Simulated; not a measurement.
## The hydrogen interstitial H_i (bond centre, by O) in BaTiO3 (R3m) at charge −1

Wanted: the geometry of H_i (bond centre, by O) at charge −1 in BaTiO3 (R3m), and the states that it brings. We take a cell of 40 host atoms with 1 H put in.

Method: plane-wave PAW DFT, LDA; relaxation and single points of a defect supercell at fixed charge in a uniform background.

## Step 1: The structure

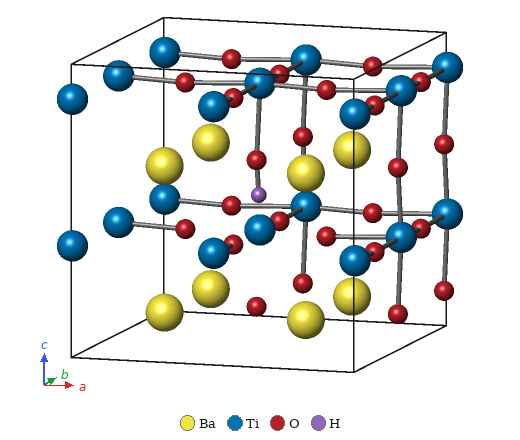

The starting structure, seen slightly off an axis (barium yellow, titanium blue, oxygen red, hydrogen purple). Bonds to atoms that aren't drawn are left out. Some periodic images of atoms are drawn too.

The cell holds 41 atoms: 8 Ba, 8 Ti, 24 O and 1 H. Its edges and angles: a = 7.891 Å, b = 7.891 Å, c = 7.891 Å, α = 89.9°, β = 89.9°, γ = 89.9°. It derives from BaTiO3 (space group R3m). Nearest the centre at fractional (0.751, 0.751, 0.373): H41 at 0.00 Å, Ti32 at 0.94 Å, O34 at 0.94 Å, O35 at 2.16 Å, O33 at 2.16 Å, O23 at 2.27 Å, O15 at 2.27 Å, Ba6 at 2.95 Å. The cell carries charge −1.

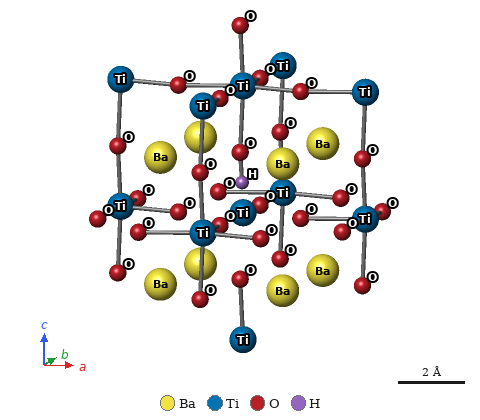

The atoms within 5 Å of the centre.

Structure file:

```xyz
41
Lattice="5.5763 3.2195 4.5610 -5.5763 3.2195 4.5610 0.0000 -6.4389 4.5610" Properties=species:S:1:pos:R:3 pbc="T T T"
Ba    0.0000    0.0000   -0.0072
Ti    0.0000    0.0000    3.4724
O    -1.3826    0.7982    4.4803
O     0.0000   -1.5964    4.4803
O     1.3826    0.7982    4.4803
Ba    0.0000   -3.2195    2.2733
Ti    0.0000   -3.2195    5.7529
O    -1.3826   -2.4212    6.7608
O     0.0000   -4.8159    6.7608
O     1.3826   -2.4212    6.7608
Ba   -2.7881    1.6097    2.2733
Ti   -2.7881    1.6097    5.7529
O    -4.1707    2.4080    6.7608
O    -2.7881    0.0133    6.7608
O    -1.4056    2.4080    6.7608
Ba   -2.7881   -1.6097    4.5538
Ti   -2.7881   -1.6097    8.0334
O    -4.1707   -0.8115    9.0413
O    -2.7881   -3.2062    9.0413
O    -1.4056   -0.8115    9.0413
Ba    2.7881    1.6097    2.2733
Ti    2.7881    1.6097    5.7529
O     1.4056    2.4080    6.7608
O     2.7881    0.0133    6.7608
O     4.1707    2.4080    6.7608
Ba    2.7881   -1.6097    4.5538
Ti    2.7881   -1.6097    8.0334
O     1.4056   -0.8115    9.0413
O     2.7881   -3.2062    9.0413
O     4.1707   -0.8115    9.0413
Ba    0.0000    3.2195    4.5538
Ti    0.0000    3.2195    8.0334
O    -1.3826    4.0177    9.0413
O     0.0000    1.6230    9.0413
O     1.3826    4.0177    9.0413
Ba    0.0000    0.0000    6.8343
Ti    0.0000    0.0000   10.3139
O    -1.3826    0.7982   11.3218
O     0.0000   -1.5964   11.3218
O     1.3826    0.7982   11.3218
H     0.0000    2.4295    8.5492
```

Known beforehand: the electronic dielectric constant, (6.34, 6.34, 6.04), and the static one, (86.50, 86.50, 48.10), computed on the host (DFPT, PBEsol, on the LDA cell), and a cell off the functional's own equilibrium shifts the ionic part.

The cell's shortest repeat is 7.9 Å.

## Step 2: Relaxation, LDA

Random displacements of about 0.03 Å break the site symmetry at the start, so that the relaxation can reach a distorted minimum if there is one. Forces are taken at one point at (¼, ¼, ¼). The cell holds 1 electron more than the neutral one, with a uniform background that keeps it neutral on the whole.

qm1.relax/input.yaml reads:

```yaml
crystal:
  lattice:
    - [2.78814502, 1.60973626, 2.28049556]
    - [-2.78814502, 1.60973626, 2.28049556]
    - [0.0, -3.21947257, 2.28049553]
  atoms:
    - { symbol: Ba, position: [-0.00105269, -0.00105269, -0.00105269] }
    - { symbol: Ti, position: [0.50755083, 0.50755083, 0.50755083] }
    - { symbol: O, position: [0.48957682, 0.98544922, 0.48957682] }
    - { symbol: O, position: [0.48957682, 0.48957682, 0.98544922] }
    - { symbol: O, position: [0.98544922, 0.48957682, 0.48957682] }
  supercell: [2, 2, 2]
  defects:
    - { interstitial: { symbol: H, position: [0.750572, 0.750572, 0.373264] } }
total_charge: -1
basis:
  ecutwfc: 420
  xc_grid: 2
hamiltonian:
  xc: lda
  pseudopotentials: { kind: paw, paw: { folder: soft_1 }, xc_functional: pbe }
kpoints:
  mp_grid: { grid: [1, 1, 1], shift: [0.25, 0.25, 0.25] }
scf:
  occupations: { method: fixed }
  max_iter: 100
output:
  forces: true
  charged_corrections: { epsilon: [6.34, 6.34, 6.04], static_epsilon: [86.5, 86.5, 48.1] }
relax:
  f_tol: 0.02
  max_steps: 80
  random_displacement: { amplitude: 0.03, seed: 683 }
checkpoint:
  write: "../qm1.relax.run"
  compress: false
  write_wavefunctions: true
  write_every: 100000
```

Started as:

```
dft run input.yaml --threads 4 --pin off --max-ram 15073MiB --backend cpu --events-out ev --progress --plain --runs-dir out
```

Numbers of over 12 decimals in the logs are rounded to 6 here.

Output:

```text
[... repeated set-up lines and file paths are left out, and long positions are rounded to six places ...]
Engine: dft, aarch64-unknown-linux-gnu
Pseudopotentials: kind: paw
Pseudopotential: Ba, paw, valence charge 10, recommended cutoff 420 eV (normal), soft_1/Ba.paw
Pseudopotential: Ti, paw, valence charge 12, recommended cutoff 420 eV (normal), soft_1/Ti.paw
Pseudopotential: O, paw, valence charge 6, recommended cutoff 420 eV (normal), soft_1/O.paw
Pseudopotential: H, paw, valence charge 1, recommended cutoff 420 eV (normal), soft_1/H.paw
Functional definition: SPW92
  exchange = slater_x
  correlation = pw_c
Crystal: 41 atoms, lattice volume = 491.293 Å³
Basis set: ecut = 420 eV, 9651 PW (Γ), exchange–correlation on 108×108×108 points (8 copies of the dense FFT grid, shifted against one another)
Bands: 202, of which v1, the nominal top of the filled ones, is band 161 counted from 1 (160 counted from 0)
Symmetry: 1 space group operations
k-points: 1
Non-local potential: Ba, projectors of the file, l = 0: 3, l = 1: 2, l = 2: 2, l = 3: 2
Non-local potential: Ti, projectors of the file, l = 0: 3, l = 1: 2, l = 2: 3, l = 3: 1
Non-local potential: O, projectors of the file, l = 0: 2, l = 1: 2, l = 2: 1
Non-local potential: H, projectors of the file, l = 0: 2, l = 1: 1
PAW form: soft (Blöchl's): semilocal exchange-correlation on the pseudo side does not see the compensation charge
PAW frozen core: Ba, regenerated for the run's functional, and the local potential with it (the file was generated under x = pbe(κ = 0.804, μ = 0.219515), c = pbe(β = 0.066725))
PAW frozen core: Ti, regenerated for the run's functional, and the local potential with it (the file was generated under x = pbe(κ = 0.804, μ = 0.219515), c = pbe(β = 0.066725))
PAW frozen core: O, regenerated for the run's functional, and the local potential with it (the file was generated under x = pbe(κ = 0.804, μ = 0.219515), c = pbe(β = 0.066725))
PAW one-centre angular grid: Ba, 194 points (default); XC on 64 Gauss nodes
PAW one-centre angular grid: Ti, 590 points (default); XC on 64 Gauss nodes
PAW one-centre angular grid: O, 110 points (default); XC on 64 Gauss nodes
PAW one-centre angular grid: H, 110 points (default); XC on 64 Gauss nodes
Initial density: superposition of atomic densities (chi_scale 0.1, normalization cell, long waves kept (reshape's long-wave potential 0.02 eV rms))
Initial wavefunctions: pseudopotential atomic-orbital guess
Functional: x = slater, c = lda
SCF iter   1: F=—  HF=-79233.351305 eV  |F-HF|=—  |Δ(HF+E_count)|=         —  Δρ=7.36e-2  dr2=3.13e1  ethr=3.10e-3  ⟨swp⟩=5.0  Hψ=641  notcnv=0  defer=38
preconditioner: auto → Resta (q_TF=auto, 2.543 Å⁻¹)  ε∞=5.9  [insulator: Δε(μ)=0.019 eV  Ē_g=11.814 eV  n_scr=146 (ndim 8)  ℏωp=26.1 eV  f_vac=0.000  ε∞_Penn≈5.9]
SCF iter   2: F=—  HF=-79231.623527 eV  |F-HF|=—  |Δ(HF+E_count)|=    1.73e0  Δρ=4.90e-2  dr2=2.07e1  ethr=3.10e-3  ⟨swp⟩=3.0  Hψ=378  notcnv=0  defer=37
SCF iter   3: F=—  HF=-79229.062044 eV  |F-HF|=—  |Δ(HF+E_count)|=    2.56e0  Δρ=2.74e-2  dr2=4.68e0  ethr=3.10e-3  ⟨swp⟩=2.0  Hψ=379  notcnv=0  defer=36
SCF iter   4: F=—  HF=-79229.061807 eV  |F-HF|=—  |Δ(HF+E_count)|=   2.37e-4  Δρ=2.50e-2  dr2=4.95e0  ethr=1.45e-3  ⟨swp⟩=3.0  Hψ=551  notcnv=0  defer=37
SCF iter   5: F=—  HF=-79228.459839 eV  |F-HF|=—  |Δ(HF+E_count)|=   6.02e-1  Δρ=1.54e-2  dr2=1.27e0  ethr=1.45e-3  ⟨swp⟩=3.0  Hψ=239  notcnv=0  defer=36
SCF iter   6: F=—  HF=-79228.342148 eV  |F-HF|=—  |Δ(HF+E_count)|=   1.18e-1  Δρ=1.01e-2  dr2=5.29e-1  ethr=3.93e-4  ⟨swp⟩=2.0  Hψ=221  notcnv=0  defer=36
SCF iter   7: F=—  HF=-79228.349254 eV  |F-HF|=—  |Δ(HF+E_count)|=   7.11e-3  Δρ=1.33e-2  dr2=1.16e0  ethr=1.64e-4  ⟨swp⟩=3.0  Hψ=235  notcnv=0  defer=39
SCF iter   8: F=—  HF=-79228.304823 eV  |F-HF|=—  |Δ(HF+E_count)|=   4.44e-2  Δρ=7.70e-3  dr2=2.21e-1  ethr=1.64e-4  ⟨swp⟩=3.0  Hψ=172  notcnv=0  defer=38
SCF iter   9: F=—  HF=-79228.298132 eV  |F-HF|=—  |Δ(HF+E_count)|=   6.69e-3  Δρ=6.13e-3  dr2=2.40e-1  ethr=6.86e-5  ⟨swp⟩=2.0  Hψ=169  notcnv=0  defer=39
SCF iter  10: F=—  HF=-79228.295153 eV  |F-HF|=—  |Δ(HF+E_count)|=   2.98e-3  Δρ=3.62e-3  dr2=7.15e-2  ethr=6.86e-5  ⟨swp⟩=2.0  Hψ=168  notcnv=0  defer=39
SCF iter  11: F=—  HF=-79228.294773 eV  |F-HF|=—  |Δ(HF+E_count)|=   3.80e-4  Δρ=3.72e-3  dr2=7.37e-2  ethr=2.22e-5  ⟨swp⟩=2.0  Hψ=169  notcnv=0  defer=39
SCF iter  12: F=—  HF=-79228.294579 eV  |F-HF|=—  |Δ(HF+E_count)|=   1.94e-4  Δρ=3.89e-3  dr2=9.22e-2  ethr=2.22e-5  ⟨swp⟩=2.0  Hψ=169  notcnv=0  defer=39
SCF iter  13: F=—  HF=-79228.293219 eV  |F-HF|=—  |Δ(HF+E_count)|=   1.36e-3  Δρ=4.50e-4  dr2=1.20e-3  ethr=2.22e-5  ⟨swp⟩=2.0  Hψ=168  notcnv=0  defer=38
SCF iter  14: F=—  HF=-79228.293935 eV  |F-HF|=—  |Δ(HF+E_count)|=   7.16e-4  Δρ=4.28e-4  dr2=1.00e-3  ethr=3.72e-7  ⟨swp⟩=2.0  Hψ=298  notcnv=0  defer=36
SCF iter  15: F=—  HF=-79228.293915 eV  |F-HF|=—  |Δ(HF+E_count)|=   2.06e-5  Δρ=1.11e-4  dr2=5.64e-5  ethr=3.12e-7  ⟨swp⟩=2.0  Hψ=167  notcnv=0  defer=36
SCF iter  16: F=—  HF=-79228.293915 eV  |F-HF|=—  |Δ(HF+E_count)|=   1.75e-7  Δρ=1.51e-4  dr2=1.21e-4  ethr=1.75e-8  ⟨swp⟩=2.0  Hψ=287  notcnv=0  defer=36
SCF iter  17: F=—  HF=-79228.293912 eV  |F-HF|=—  |Δ(HF+E_count)|=   2.53e-6  Δρ=5.84e-5  dr2=1.40e-5  ethr=1.75e-8  ⟨swp⟩=2.0  Hψ=167  notcnv=0  defer=36
SCF iter  18: F=-79228.293911 eV  HF=-79228.293912 eV  |F-HF|=3.30e-7  |Δ(HF+E_count)|=   6.79e-7  Δρ=1.05e-5  dr2=4.66e-7  ethr=3.11e-9  ⟨swp⟩=3.0  Hψ=520  notcnv=0
SCF 1 converged in 18 iterations: F = -79228.293911 eV  dr2 = 4.66e-7
  greatest PAW one-centre occupation: 0.999 electrons in one spin orbital (limit 2), on the Ti atom at site 31 (counted from 0), in its partial waves of l = 1
relax step   1: F+E_penalty+E_count = -79228.29391148 eV  Δ(F+E_penalty+E_count) = +0.000e0 eV  max|allowed force component| = 2.962e1 eV/Å  Δτ_max = 0.0000 Å  (18 SCF iters, dr2 threshold 1.00e-5 eV, accepted)
[... the SCF cycles and remarks between the steps are left out from here to the last step ...]
relax step   2: F+E_penalty+E_count = -79232.79626275 eV  Δ(F+E_penalty+E_count) = -4.502e0 eV  max|allowed force component| = 1.265e1 eV/Å  Δτ_max = 0.1950 Å  (16 SCF iters, dr2 threshold 1.00e-4 eV, accepted)
relax step   3: F+E_penalty+E_count = -79235.43509133 eV  Δ(F+E_penalty+E_count) = -2.639e0 eV  max|allowed force component| = 4.770e0 eV/Å  Δτ_max = 0.1927 Å  (14 SCF iters, dr2 threshold 1.00e-4 eV, accepted)
relax step   4: F+E_penalty+E_count = -79236.08087671 eV  Δ(F+E_penalty+E_count) = -6.458e-1 eV  max|allowed force component| = 3.143e0 eV/Å  Δτ_max = 0.2000 Å  (12 SCF iters, dr2 threshold 1.00e-4 eV, accepted)
relax step   5: F+E_penalty+E_count = -79236.64515646 eV  Δ(F+E_penalty+E_count) = -5.643e-1 eV  max|allowed force component| = 1.803e0 eV/Å  Δτ_max = 0.2000 Å  (10 SCF iters, dr2 threshold 1.00e-4 eV, accepted)
relax step   6: F+E_penalty+E_count = -79237.11744466 eV  Δ(F+E_penalty+E_count) = -4.723e-1 eV  max|allowed force component| = 2.108e0 eV/Å  Δτ_max = 0.1950 Å  (9 SCF iters, dr2 threshold 1.00e-4 eV, accepted)
relax step   7: F+E_penalty+E_count = -79237.60952824 eV  Δ(F+E_penalty+E_count) = -4.921e-1 eV  max|allowed force component| = 2.498e0 eV/Å  Δτ_max = 0.1945 Å  (9 SCF iters, dr2 threshold 1.00e-4 eV, accepted)
relax step   8: F+E_penalty+E_count = -79238.08911558 eV  Δ(F+E_penalty+E_count) = -4.796e-1 eV  max|allowed force component| = 2.287e0 eV/Å  Δτ_max = 0.1926 Å  (9 SCF iters, dr2 threshold 1.00e-4 eV, accepted)
relax step   9: F+E_penalty+E_count = -79238.33153000 eV  Δ(F+E_penalty+E_count) = -2.424e-1 eV  max|allowed force component| = 6.807e-1 eV/Å  Δτ_max = 0.2000 Å  (10 SCF iters, dr2 threshold 1.00e-4 eV, accepted)
relax step  10: F+E_penalty+E_count = -79238.24005541 eV  Δ(F+E_penalty+E_count) = +9.147e-2 eV  max|allowed force component| = 1.761e0 eV/Å  Δτ_max = 0.0945 Å  (12 SCF iters, dr2 threshold 4.11e-5 eV, rejected (line search))
relax step  11: F+E_penalty+E_count = -79238.37407120 eV  Δ(F+E_penalty+E_count) = -4.254e-2 eV  max|allowed force component| = 1.275e-1 eV/Å  Δτ_max = 0.0461 Å  (16 SCF iters, accepted)
relax step  12: F+E_penalty+E_count = -79238.38550129 eV  Δ(F+E_penalty+E_count) = -1.143e-2 eV  max|allowed force component| = 5.044e-2 eV/Å  Δτ_max = 0.0492 Å  (11 SCF iters, dr2 threshold 1.02e-6 eV, accepted)
relax step  13: F+E_penalty+E_count = -79238.36495439 eV  Δ(F+E_penalty+E_count) = +2.055e-2 eV  max|allowed force component| = 1.526e-1 eV/Å  Δτ_max = 0.0824 Å  (14 SCF iters, rejected (line search))
relax step  14: F+E_penalty+E_count = -79238.38762468 eV  Δ(F+E_penalty+E_count) = -2.123e-3 eV  max|allowed force component| = 4.320e-2 eV/Å  Δτ_max = 0.0124 Å  (15 SCF iters, accepted)
relax step  15: F+E_penalty+E_count = -79238.38724243 eV  Δ(F+E_penalty+E_count) = +3.822e-4 eV  max|allowed force component| = 3.118e-2 eV/Å  Δτ_max = 0.0224 Å  (10 SCF iters, rejected (line search))
relax step  16: F+E_penalty+E_count = -79238.38763838 eV  Δ(F+E_penalty+E_count) = -1.370e-5 eV  max|allowed force component| = 4.216e-2 eV/Å  Δτ_max = 0.0047 Å  (11 SCF iters, accepted)
relax step  17: F+E_penalty+E_count = -79238.38801980 eV  Δ(F+E_penalty+E_count) = -3.814e-4 eV  max|allowed force component| = 1.148e-2 eV/Å  Δτ_max = 0.0060 Å  (8 SCF iters, dr2 threshold 1.30e-6 eV, accepted)
iter 1 solved again at ethr=1.59e-10 eV; its pass at ethr=3.10e-3 eV (dr2=5.12e-7 eV) is discarded
SCF iter   1: F=—  HF=-79238.388020 eV  |F-HF|=—  |Δ(HF+E_count)|=         —  Δρ=1.11e-5  dr2=5.14e-7  ethr=1.59e-10  ⟨swp⟩=1.0  Hψ=489  notcnv=0  defer=36
SCF iter   2: F=—  HF=-79238.388020 eV  |F-HF|=—  |Δ(HF+E_count)|=   2.26e-8  Δρ=8.87e-6  dr2=4.60e-7  ethr=1.59e-10  ⟨swp⟩=2.0  Hψ=236  notcnv=0  defer=36
SCF iter   3: F=—  HF=-79238.388020 eV  |F-HF|=—  |Δ(HF+E_count)|=   9.31e-9  Δρ=8.11e-6  dr2=6.14e-7  ethr=1.43e-10  ⟨swp⟩=2.0  Hψ=238  notcnv=0  defer=36
SCF iter   4: F=—  HF=-79238.388020 eV  |F-HF|=—  |Δ(HF+E_count)|=   4.25e-8  Δρ=1.48e-5  dr2=2.33e-6  ethr=1.43e-10  ⟨swp⟩=2.0  Hψ=238  notcnv=0  defer=36  recentre
SCF iter   5: F=—  HF=-79238.388020 eV  |F-HF|=—  |Δ(HF+E_count)|=   5.97e-8  Δρ=6.62e-6  dr2=4.74e-7  ethr=1.43e-10  ⟨swp⟩=2.0  Hψ=229  notcnv=0  defer=36
SCF iter   6: F=-79238.388020 eV  HF=-79238.388020 eV  |F-HF|=1.49e-8  |Δ(HF+E_count)|=   1.56e-8  Δρ=1.47e-6  dr2=1.84e-8  ethr=3.11e-11  ⟨swp⟩=2.0  Hψ=470  notcnv=0
SCF 18 converged in 6 iterations: F = -79238.388020 eV  dr2 = 1.84e-8
relax step  18: F+E_penalty+E_count = -79238.38802000 eV  Δ(F+E_penalty+E_count) = -1.941e-7 eV  max|allowed force component| = 1.145e-2 eV/Å  Δτ_max = 0.0000 Å  (6 SCF iters, accepted)
NSCF: frozen V_eff on 1 k-points
the band table was solved once a step of the walk had ended and its energy, with any forces and stress, was formed, with the checks that follow a solve (909 applications of the Hamiltonian). They found nothing against the state; [...]
SCF converged after 6 iterations
Free energy (F): -79238.388020 eV
Harris-Foulkes:  -79238.388020 eV  (|F-HF|=1.49e-8)
Internal energy: -79238.388020 eV  (E = F + TS)
E sigma→0 (E₀):  -79238.388020 eV
Fermi energy:    13.260867 eV
--- Per-component energies (eV) ---
  E_band       = -947.094861
  E_kinetic    = 7616.250634
  E_local      = -17071.818573  (includes V_loc(G=0)·N_el)
  E_nonlocal   = 2582.611436
  E_hartree    = 6579.021716
  E_xc         = -4239.799400
  E_vxc        = -4435.148834  (∫ρ·V_xc dr)
  E_paw        = -51799.943403  (= ΣΔE_a)
  E_vpaw       = -2797.050499  (= ΣTr[D̂ρ^β])
  E_aug_tail   = 0.017260  (compensation charges beyond the density's cutoff)
  E_ewald      = -22911.921570
  E_core_change = 7.193879  (= ΣΔE_core)
  E_smearing   = -0.000000  (= −TS)
  E_closure    = 0.000000  (closes the sum)
  E_deformation_potential = -22.664645  (in the stress; not in F)
  Σ components = -79238.388020   (vs F -79238.388020, Δ=0.00e0)
--- Forces (eV/Å), atoms counted from 1 ---
  atom   1  Ba     0.00436365     0.00446302     0.00002005
  atom   2  Ti     0.00110489     0.00074898    -0.00164868
  [... 3 atoms left out ...]
  atom   6  Ba     0.00412636     0.00235375     0.00497761
  [... 8 atoms left out ...]
  atom  15  O     -0.00522066    -0.00005590    -0.00187626
  atom  16  Ba     0.00159103     0.00355876     0.00426016
  [... 6 atoms left out ...]
  atom  23  O     -0.00587248    -0.00156570     0.00129075
  [... 2 atoms left out ...]
  atom  26  Ba     0.00337166     0.00041319     0.00008930
  [... 5 atoms left out ...]
  atom  32  Ti     0.00126935    -0.00104418    -0.00235172
  atom  33  O     -0.00559226    -0.00533139    -0.00481987
  atom  34  O     -0.00618448     0.00032084     0.00163690
  atom  35  O     -0.00228925     0.00194916     0.00136675
  [... 5 atoms left out ...]
  atom  41  H      0.00549742    -0.00298587    -0.00170070
  max |Σ_I F_I| component: 6.25e-5 eV/Å
--- Charged-cell corrections in eV (Makov–Payne, q = -1.000 e, ε = [86.500, 86.500, 48.100]) ---
  F (periodic)     = -79238.388020  (uncorrected; the corrections below are reported, never added to it)
  E_corr1          = +0.036617  (monopole, q²α_M/2ε̄L, of the cell on which ε is isotropic)
  F Makov-Payne    = -79238.351403  (F + E_corr1; no measured alignment; for a localised charge, not one spread in a band: unchecked)
  no potential alignment in this run, which stands beside a crystal: run the host's input off dft write-host-input, and read the two finished runs by dft place-levels (neither reads a slab, a wire or a sheet, whose cell leaves a vacuum)
--- Band table (eV) ---
  k-point 0: bands = ["-44.6573", "-44.6535", "-44.6462", "-44.6270", [... 194 left out ...] "17.6556", "17.7084", "17.8498", "18.0562"]
--- Relaxed structure (18 steps of the walk, 15 accepted, 0 SCFs on fresh bases) ---
  F+E_penalty+E_count = -79238.38802000 eV   max|allowed force component| = 1.145e-2 eV/Å
  atoms:
    - { symbol: Ba, position: [0.000804, -0.004562, -0.003802] }
    - { symbol: Ti, position: [0.249438, 0.246508, 0.244090] }
    [... 3 atoms left out ...]
    - { symbol: Ba, position: [0.013101, 0.001865, 0.498387] }
    [... 8 atoms left out ...]
    - { symbol: O, position: [0.497134, 0.742963, 0.242906] }
    - { symbol: Ba, position: [0.000101, 0.494749, 0.495147] }
    [... 6 atoms left out ...]
    - { symbol: O, position: [0.746538, 0.493605, 0.242009] }
    [... 2 atoms left out ...]
    - { symbol: Ba, position: [0.484352, 0.001211, 0.497773] }
    [... 5 atoms left out ...]
    - { symbol: Ti, position: [0.748633, 0.732106, 0.226739] }
    - { symbol: O, position: [0.745325, 0.988994, 0.260487] }
    - { symbol: O, position: [0.747320, 0.747528, 0.492685] }
    - { symbol: O, position: [0.994753, 0.744162, 0.242765] }
    [... 5 atoms left out ...]
    - { symbol: H, position: [0.749535, 0.865816, 0.447619] }
```

Run time: 1.8 min. Hardware: 4 threads of Arm Neoverse V1, shared host; peak memory 0.88 GiB; 6.8 min of CPU time.

(Part 1 of 2 ends here.)

[Logs are printed without paths, hosts, clocks, repeated set-up lines and the standing remarks that a program may print on its own settings, such as how far it seeks lower states.]

[Hosts, paths, dates, database ids (printed as entryN), source tags and the programs' standing remarks are cut or masked in the printed files.]

[A defect's name tells the site on which it was built; relaxed atoms can leave that site.]

[For some hosts the program warned that the k-mesh of the response run may be too coarse for force constants and the static dielectric constant; such warnings are not shown here.]
